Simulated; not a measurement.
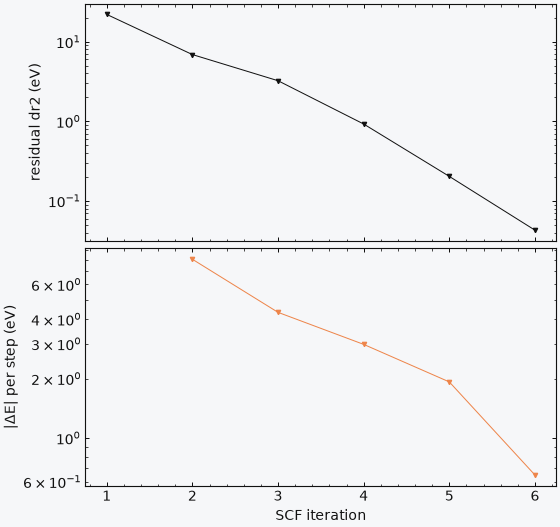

The plot shows the SCF iterations of a calculation: density residual dr2, step-to-step change of the Harris–Foulkes energy.

GdTiSi (6 atoms in the cell), run with an electronic-structure code.

```
crystal:
  lattice:
    - [4.050265467, 0.0, 0.0]
    - [0.0, 4.050265467, 0.0]
    - [0.0, 0.0, 7.6458200902]
  atoms:
    - { symbol: Gd, position: [0.5, 0.0, 0.6517350043], spin: 7.0, spin_axis: [0.0, 0.0, 1.0] }
    - { symbol: Gd, position: [0.0, 0.5, 0.3482649957], spin: 7.0, spin_axis: [0.0, 0.0, 1.0] }
    - { symbol: Ti, position: [0.0, 0.0, 0.0] }
    - { symbol: Ti, position: [0.5, 0.5, 0.0] }
    - { symbol: Si, position: [0.5, 0.0, 0.2308974519] }
    - { symbol: Si, position: [0.0, 0.5, 0.7691025481] }
  symmetry: { detect: false }
basis:
  ecutwfc: 420
  ecutrho_ratio: 4
kpoints:
  mp_grid: { grid: [8, 8, 4] }
hamiltonian:
  xc: pbe
scf:
  occupations: { method: tetrahedron }
output:
  forces: true
  stress: true
  write_density: true
  write_potential: true
  elf: true
  volumetric_format: npy
magnetization:
  noncollinear: true
  spin_orbit: true
```

Command:
```bash
dft run input.yaml --threads 4 --pin off --max-ram 8192MiB --backend cpu --events-out ev --progress --plain --runs-dir out
```

> Did the calculation converge?

It was still iterating, at step 6, when the time limit ended it. The residual is still falling at the last step (down to 0.04).

> What is the residual at the start and at the end?

It starts near 22 and ends near 0.04 eV.

The run behind this (6 atoms in its input) was stopped at its time limit after 4.5 min of wall time on 4 threads of Arm Neoverse V1, with a peak memory of 4.2 GiB. The host was shared, and the program was a development build.
